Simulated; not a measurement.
# The complex V_Zn-H2 in ZnO (P6_3mc) at charge +1, part 2 of 2

How does the lattice of ZnO (P6_3mc) respond to V_Zn-H2 at charge +1, and which states lie at the filling edge? The model is a cell of 72 host atoms with 1 Zn taken out and 2 H put in.

Plane-wave PAW DFT, r2SCAN; relaxation and single points of a defect supercell at fixed charge in a uniform background.

So far: The structure; Geometry, r2SCAN.

**2. Geometry, r2SCAN (continued)**

Level of this step: plane-wave PAW DFT, r2SCAN; relaxation of all atoms of a defect supercell at fixed charge in a uniform background; PAW set soft_1.

Step by step:

| step | energy less that of the first step (eV) | largest force component (eV/Å) |
| --- | --- | --- |
| 1 | 0.0000 | 2.2240 |
| 2 | -1.0647 | 1.3322 |
| 3 | -1.7445 | 0.1706 |
| 4 | -1.7577 | 0.0513 |
| 5 | -1.7596 | 0.0465 |
| 6 | -1.7601 | 0.0071 |

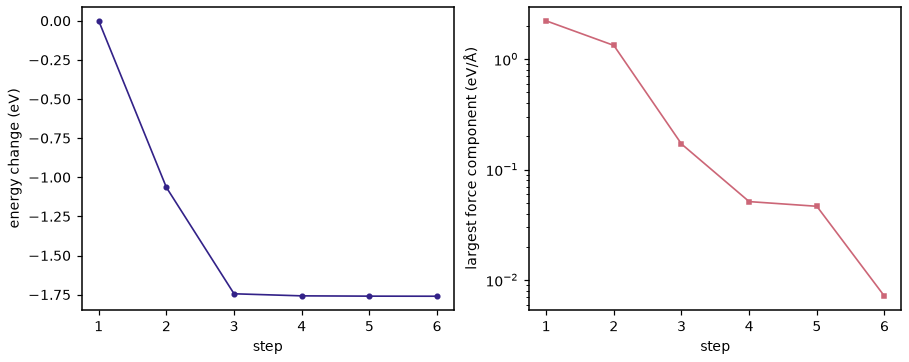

Energy and largest force along the relaxation.

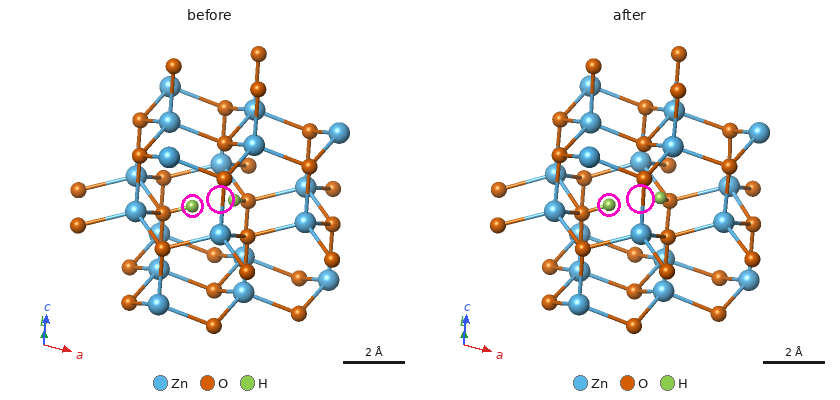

Before and after: the atoms that start within 5 Å of the centre. H73, which moves most, is ringed if it is among them. A ring with no atom in it marks the empty centre.

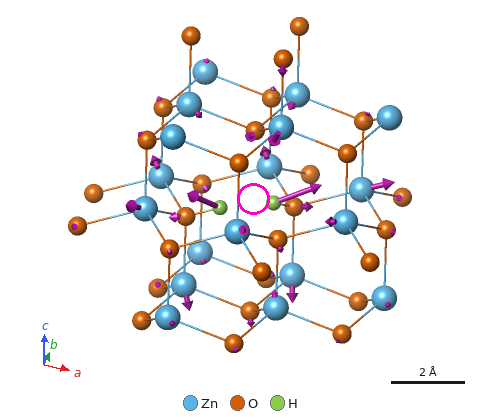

Displacements in the relaxation from the typed sites near the centre, exaggerated, the mean shift taken out; the longest in the cell stands for 0.21 Å. A ring marks the centre wherever it is empty.

The atoms that moved most (Å, from the sites as typed, ahead of the random displacement, the mean shift of all atoms taken out):

| atom | dx | dy | dz | length |
| --- | --- | --- | --- | --- |
| H73 | -0.024 | -0.184 | 0.093 | 0.207 |
| H72 | 0.152 | 0.110 | 0.081 | 0.204 |
| Zn37 | -0.066 | 0.037 | -0.082 | 0.111 |
| Zn6 | 0.004 | -0.105 | 0.035 | 0.111 |
| Zn69 | 0.093 | 0.049 | 0.033 | 0.110 |
| Zn40 | 0.017 | -0.017 | -0.074 | 0.078 |
| Zn9 | 0.026 | -0.005 | -0.069 | 0.074 |
| Zn14 | -0.051 | 0.026 | 0.044 | 0.072 |

The largest force component ends at 0.0071 eV/Å, within the tolerance of 0.02 eV/Å. The energy fell by 1.76 eV, counted from the randomly displaced start.

The atoms nearest to the centre after the run:

```
atom  distance (Å)
 H73         1.061
 H72         1.069
 O39         1.936
 O35         1.994
 O11         2.005
 O42         2.014
Zn37         3.097
Zn44         3.167
Zn13         3.167
Zn33         3.178
Zn30         3.185
Zn61         3.189
```

Neighbours of the added atoms: H72: O42 0.97, H73 1.94, O39 2.40 Å; H73: O11 0.97, H72 1.94, O39 2.38 Å.

**3. Levels and charges at this geometry**

Defect states can disperse in a cell of this size, so the energy is taken again at a 2×2×2 shifted mesh, on the relaxed structure. This run also reports how far each state near the gap is spread, and the spin density at the nuclei.

The sampling is now a 2×2×2 shifted mesh.

Contents of qp1_M1.point/input.yaml:

```yaml
crystal:
  checkpoint: "../qp1_M1.relax.run"
  host: checkpoint
total_charge: 1
basis:
  ecutwfc: 500
  xc_grid: 2
hamiltonian:
  xc: r2scan
  pseudopotentials: { kind: paw, paw: { folder: soft_1 } }
kpoints:
  mp_grid: { grid: [2, 2, 2], shift: [0.5, 0.5, 0.5] }
magnetization:
  spin_polarized: true
  initial_magnetization: 1
  spin_locking: { lock_magnetization: hard }
scf:
  occupations: { method: fermi_dirac, width: 0.01 }
  max_iter: 100
output:
  forces: true
  eigenvalues: true
  charged_corrections:
    epsilon: [5.3, 5.3, 5.34]
    static_epsilon: [10.07, 10.07, 10.93]
    defect_position: [0.444444, 0.555556, 0.500209]
  eigenstates: { localisation: true }
  populations: true
  efg: {}
checkpoint:
  read: "../qp1_M1.relax.run"
  write: "../qp1_M1.point.run"
  compress: false
  write_wavefunctions: false
  write_every: 100000
```

Run with:

```
> dft run input.yaml --threads 4 --pin off --max-ram 15073MiB --backend cpu --events-out ev --progress --plain --runs-dir out
```

Numbers of over 12 decimals in the logs are rounded to 6 here.

Output:

```text
[...]
crystal.checkpoint: the structure is that of <dir>, a `relax` run, at its step 6: its result, under r2scan at a charge of 1 e; 73 atoms read, 0 with a starting moment; crystal.structure_sha256 for this input is
[...]
Crystal: 73 atoms, lattice volume = 850.248 Å³
Basis set: ecut = 500 eV, 21561 PW (Γ), exchange–correlation on 144×144×160 points (8 copies of the dense FFT grid, shifted against one another)
Bands: 392, of which v1, the nominal top of the filled ones, is band 319 counted from 1 (318 counted from 0)
Symmetry: 1 space group operations
[...]
k-points: 4 of 8 (time reversal used)
[...]
Stability of the state it starts from, as read at its close in the collinear treatment: not read, because the mixer in use, unlike msr1, does not test its closes by its own steps (another_mixer); its run was given moments
Starting moments: Σ|m| = 1 μB on 73 of 73 sites; this step starts from the density that it was given
[...]
SCF iter  12: F=-136929.385760 eV  HF=-136929.385760 eV  |F-HF|=9.31e-9  |Δ(HF+E_count)|=   8.66e-8  Δρ=1.56e-6 (↑1.56e-6 ↓1.39e-6)  dr2=5.66e-8  dr2_τ=2.86e-10  dr2_m=3.06e-10  M=1.000 μB ∫|m|=1.226 μB  ethr=1.57e-11  ⟨swp⟩=6.0  Hψ=11795  notcnv=0
SCF 1 converged in 12 iterations: F = -136929.385760 eV  dr2 = 5.66e-8
[...]
this state was not tested for a lower state beside it, because the mixer in use, unlike msr1, does not test its closes by its own steps (another_mixer; see scf.mixing.algorithm and scf.lower_state_search)
SCF converged after 12 iterations
Magnetization: 1.0000 μB (319.0000 up, 318.0000 down)
Absolute magnetization: 1.2319 μB (∫|ρ↑−ρ↓|, with the PAW one-centre terms)
[...]
Per-site moments (μB) at R_I (Å): [(0.0055521, 0.811495), (0.00668336, 0.810173), (0.015264, 0.802763), [... 70 left out ...]
Free energy (F): -136929.385760 eV
[...]
Internal energy: -136929.381346 eV  (E = F + TS)
E sigma→0 (E₀):  -136929.383553 eV
Entropy (-TS):   -0.004415 eV (-0.060 meV/atom)
Fermi energy:    6.568360 (↑ 7.667515, ↓ 6.557746) eV
[...]
--- Forces (eV/Å), atoms counted from 1 ---
  atom   1  Zn     0.00214702     0.02568069    -0.00002455
  atom   2  Zn    -0.00978457     0.02679482     0.00670643
  [... 8 atoms left out ...]
  atom  11  O      0.00013580    -0.00615974     0.01483712
  [... 1 atom left out ...]
  atom  13  Zn     0.03751267     0.04973245     0.01378871
  [... 19 atoms left out ...]
  atom  33  Zn     0.02308113     0.00003181     0.07032333
  [... 1 atom left out ...]
  atom  35  O     -0.01580367    -0.01547406    -0.02062488
  [... 1 atom left out ...]
  atom  37  Zn    -0.03571028     0.02353957    -0.04502238
  [... 1 atom left out ...]
  atom  39  O     -0.00493990     0.04601727     0.04317580
  [... 2 atoms left out ...]
  atom  42  O     -0.00090641     0.01033964     0.01161025
  [... 1 atom left out ...]
  atom  44  Zn    -0.02295888    -0.07912447    -0.00013611
  [... 27 atoms left out ...]
  atom  72  H      0.01744488    -0.01196486    -0.00225290
  atom  73  H      0.01379328    -0.01281839    -0.00646096
  max |Σ_I F_I| component: 5.82e-3 eV/Å
--- PAW observables at the nuclei: V_zz in 10²¹ V/m², potentials from the cell's mean, atoms counted from 1 ---
  [... 20 lines on atoms farther from the defect left out ...]
  atom  11  O  V_zz =    +9.749982   η = 0.0187   by run symmetry: allowed
            electrostatic potential = -622.523122 V   contact ρ = 2154.502081 e/Å³   contact ρ_s (e/Å³): all electrons -0.007805, valence -0.002247
  [... 2 lines on atoms farther from the defect left out ...]
  atom  13  Zn V_zz =    -2.269751   η = 0.3819   by run symmetry: allowed
[...]
atom  33  Zn V_zz =    -2.151453   η = 0.4739   by run symmetry: allowed
[...]
atom  35  O  V_zz =    -2.862047   η = 0.1838   by run symmetry: allowed
[...]
atom  37  Zn V_zz =    -3.294024   η = 0.3768   by run symmetry: allowed
[...]
atom  39  O  V_zz =    -3.718257   η = 0.2255   by run symmetry: allowed
[...]
atom  42  O  V_zz =    +9.755191   η = 0.0194   by run symmetry: allowed
[...]
atom  44  Zn V_zz =    -2.287259   η = 0.3759   by run symmetry: allowed
[...]
atom  72  H  V_zz =    +3.944499   η = 0.0365   by run symmetry: allowed
[...]
atom  73  H  V_zz =    +3.933550   η = 0.0368   by run symmetry: allowed
[...]
F Makov-Payne    = n/a  (the rows are of the electrons' constant alone; dft place-levels tells what screens the charge)
[...]
--- Band table (eV; the first three rows and the last of 8) ---
[...]
[... further k-points left out ...]
--- Löwdin populations: 73 sites ---
  site symbol       q [e]    m [muB]
     0     Zn     10.5107     0.0027
     1     Zn     10.5108     0.0033
  [... 8 atoms left out ...]
    10      O      7.0296     0.0026
  [... 1 atom left out ...]
    12     Zn     10.5046     0.0073
  [... 19 atoms left out ...]
    32     Zn     10.5015     0.0088
  [... 1 atom left out ...]
    34      O      7.2412     0.1074
  [... 1 atom left out ...]
    36     Zn     10.5054     0.0077
  [... 1 atom left out ...]
    38      O      7.2434     0.0831
  [... 2 atoms left out ...]
    41      O      7.0296     0.0025
  [... 1 atom left out ...]
    43     Zn     10.5060     0.0069
  [... 27 atoms left out ...]
    71      H      0.6131    -0.0010
    72      H      0.6133    -0.0010
  spilling = 0.009063 (of n_electrons = 637.000000)
```

Elapsed: 7.5 min, on 4 threads of Arm Neoverse V2, shared host; peak memory 8.2 GiB.

In the SCF lines HF is the Harris–Foulkes energy and dr2 the Hartree energy of the density residual, in eV; the loop may stop once dr2 is under the threshold and the program's other checks hold. Hψ counts applications of the Hamiltonian.

Under r2SCAN at a 2×2×2 shifted mesh the largest force component on this structure is 0.09 eV/Å.

From eigenstates.tsv, first k-point; energies on the run's zero. The participation number counts the atoms that a state is spread over, of 73; bands count from 0.

```csv
spin,band,energy (eV),occupation,participation,largest share on,share
down,313,6.268,1.00,49.1,O39,0.06
down,314,6.286,1.00,53.0,O35,0.05
down,315,6.309,1.00,47.2,O35,0.05
down,316,6.357,1.00,39.9,O35,0.09
down,317,6.467,1.00,44.5,O39,0.07
down,318,6.557,0.52,21.9,O35,0.16
down,319,9.361,0.00,71.5,O50,0.02
down,320,10.228,0.00,59.0,O43,0.02
down,321,10.263,0.00,59.5,Zn34,0.03
down,322,10.526,0.00,69.7,O4,0.02
down,323,11.143,0.00,57.0,O43,0.03
up,313,6.219,1.00,46.9,O39,0.06
up,314,6.244,1.00,49.5,O35,0.05
up,315,6.261,1.00,52.9,O35,0.04
up,316,6.286,1.00,44.5,O35,0.08
up,317,6.413,1.00,40.9,O35,0.07
up,318,6.469,1.00,52.7,O39,0.05
up,319,9.339,0.00,71.5,O50,0.02
up,320,10.207,0.00,59.1,O43,0.02
up,321,10.242,0.00,59.6,Zn34,0.03
up,322,10.507,0.00,69.8,O4,0.02
up,323,11.125,0.00,57.2,O16,0.03
```

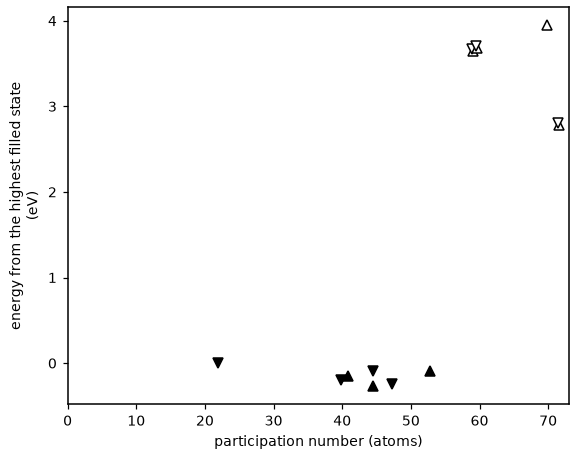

States next to the filling edge at the first k-point: energy against spread. Filled marks are occupied, open marks empty; triangles up and down are the spins.

Valence electrons by atom (Löwdin), nearest atoms first, with the excess over far atoms of the same element, which can also hold differences between inequivalent host sites (the log counts sites from 0):

| atom | distance from the centre (Å) | electrons | excess |
| --- | --- | --- | --- |
| H73 | 1.06 | 0.613 | - |
| H72 | 1.07 | 0.613 | - |
| O39 | 1.94 | 7.243 | -0.058 |
| O35 | 1.99 | 7.241 | -0.060 |
| O11 | 2.01 | 7.030 | -0.271 |
| O42 | 2.01 | 7.030 | -0.271 |
| Zn37 | 3.10 | 10.505 | -0.005 |
| Zn44 | 3.17 | 10.506 | -0.004 |

The largest moments in the atoms' spheres: O35 0.09, O39 0.07, O63 0.03, O32 0.03, O38 0.03, O59 0.03 μB.

Contact couplings A = (2/3) μ0 ge μB gN μN ρs / (2S h), for each element's most abundant magnetic isotope:

```
atom  isotope  distance from the centre (Å)  contact spin density (e/Å³)  A (MHz)
Zn33     67Zn                          3.18                       -0.296    -12.3
Zn37     67Zn                          3.10                       -0.265    -11.0
Zn61     67Zn                          3.19                       -0.246    -10.2
Zn30     67Zn                          3.18                       -0.243    -10.1
Zn13     67Zn                          3.17                       -0.240    -10.0
Zn44     67Zn                          3.17                       -0.235     -9.7
 O35      17O                          1.99                        0.103     -9.2
 O39      17O                          1.94                       0.0836     -7.5
Zn57     67Zn                          6.11                       -0.175     -7.3
Zn26     67Zn                          6.11                       -0.173     -7.2
```

From the caveats of place-levels on the r2SCAN run of this state at a 2×2×2 shifted mesh, each cut to its opening words:

- charge +1 (1 μB): it parts from the run at its places by a charge that spreads by about 3.1 Å along one vector (1.8 Å or more is wide), by its potential at epsilon [5.3, 5.3, [...]
- charge +1 (1 μB): a band-filling correction moves a carrier to the host's band edge, which changes its energy by -0.181 eV
- charge +1 (1 μB): its displacements don't fall off away from the defect: farther atoms stand 0.013 Å off the host's places
- charge +1 (1 μB): its moments are held at its close (magnetization.spin_locking), by a field of 0.011 eV a Bohr magneton, and its energy and levels are of the state that this [...]
- charge +1 (1 μB): flagged: stability check not made

**4. Summary of results**

| Property | Result |
| --- | --- |
| charge | +1 |
| total moment | 1.00 μB, locked in the input |
| energy gained in the first finished relaxation of this state as set up | 1.76 eV, from the start as set up |
| largest displacement from the places given at the start | 0.21 Å |
| atoms nearest to the centre | H 1.06, H 1.07, O 1.94, O 1.99, O 2.01, O 2.01 Å |
| states at the filling edge | filled in part |
| largest moment in an atom's sphere | 0.09 μB on O35 |

At charge +1 the cell relaxes by 1.76 eV from its start (a figure that depends in part on that start) in its first finished relaxation; after the last one (r2SCAN) atoms stand up to 0.21 Å from the places given at the start. place-levels (r2SCAN) holds charge +1 at 1 μB, and puts (+1/0) at 0.00 eV (with band filling) above the valence top, with a gap of 1.23 eV. The energy fell by 1.760 eV from the randomly displaced start; against the sites as typed, H73 ends farthest off, by 0.21 Å, once the mean shift is taken out. Against a neutral run at the same places, place-levels reads the difference in charge as wide (3.13 Å where it is widest against the cell, wide from 1.81 Å); the carrier so read can be that of either run. Under r2SCAN at a 2×2×2 shifted mesh, some levels at the filling edge are filled in part, under a smearing of 0.01 eV. Under r2SCAN at a 2×2×2 shifted mesh, the place-levels run that reads this state adds a band-filling term of -0.18 eV, which it does where it finds carriers beyond a band edge of the host. Under r2SCAN the spin or a carrier reads as spread out; as far as it is, those hyperfine couplings shrink as the cell grows and aren't those of a centre alone. Limits: r2SCAN makes the gap too small and tends to spread out bound carriers.

[Logs are printed without paths, hosts, clocks, repeated set-up lines and the standing remarks that a program may print on its own settings, such as how far it seeks lower states.]

[Hosts, paths, dates, database ids (printed as entryN), source tags and the programs' standing remarks are cut or masked in the printed files.]

[A defect's name tells the site on which it was built; relaxed atoms can leave that site.]

[For some hosts the program warned that the k-mesh of the response run may be too coarse for force constants and the static dielectric constant; such warnings are not shown here.]
